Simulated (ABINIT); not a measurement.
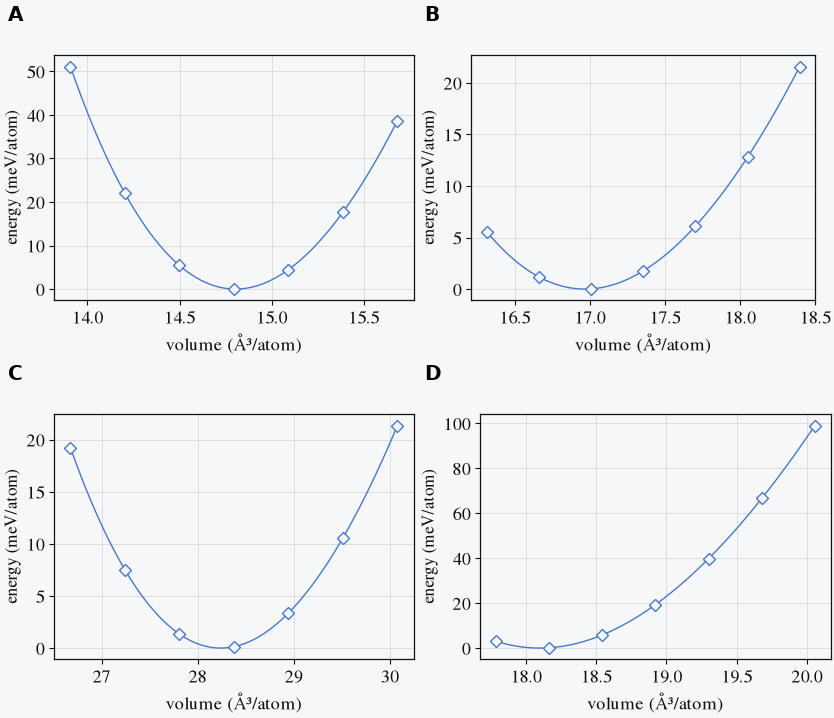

Each panel shows the energy against volume for one of these solids: Bi₂Se₃, R-3m (No. 166); MgSi, P4/mmm (No. 123); Nb, Fm-3m (No. 225); TiPt₃, Pm-3m (No. 221).

Calculation (ABINIT 10.8.3): plane-wave DFT, no spin polarisation; energies at scaled volumes of the given cell, shape and fractions fixed, counted from the fit's minimum, third-order Birch-Murnaghan fit. Level: PBEsol.

Which panel belongs to which solid?

A is TiPt₃ (energy from 0.00 meV/atom to 51.11 meV/atom, V0 14.8 Å³/atom, B0 266 GPa); B is MgSi (energy from 0.01 meV/atom to 21.57 meV/atom, V0 16.97 Å³/atom, B0 66.2 GPa); C is Bi₂Se₃ (energy from 0.13 meV/atom to 21.34 meV/atom, V0 28.24 Å³/atom, B0 64 GPa); D is Nb (energy from 0.15 meV/atom to 98.93 meV/atom, V0 18.1 Å³/atom, B0 178 GPa).

For Bi₂Se₃, limits of the calculation: pressures at fixed basis lie under the slope of the energies; spin-orbit coupling left out, heavy elements; shape and atomic fractions are frozen while scaling, which makes layered, chain and framework solids too stiff.

For MgSi, limits of the calculation: pressures at fixed basis lie under the slope of the energies; shape and atomic fractions are frozen while scaling, which makes layered, chain and framework solids too stiff.

For Nb, limits of the calculation: pressures at fixed basis lie under the slope of the energies.

For TiPt₃, limits of the calculation: pressures at fixed basis lie under the slope of the energies; spin-orbit coupling left out, heavy elements.

Time and hardware: 3 of the runs behind this (PBEsol equation of state) took 74 s to 20 min of wall time each, on one thread of AMD EPYC 9R45 (Zen 5) or Arm Neoverse V2. Launch command: `abinit run.abi > log 2>&1`. The hosts were shared with other jobs, which can slow a run.
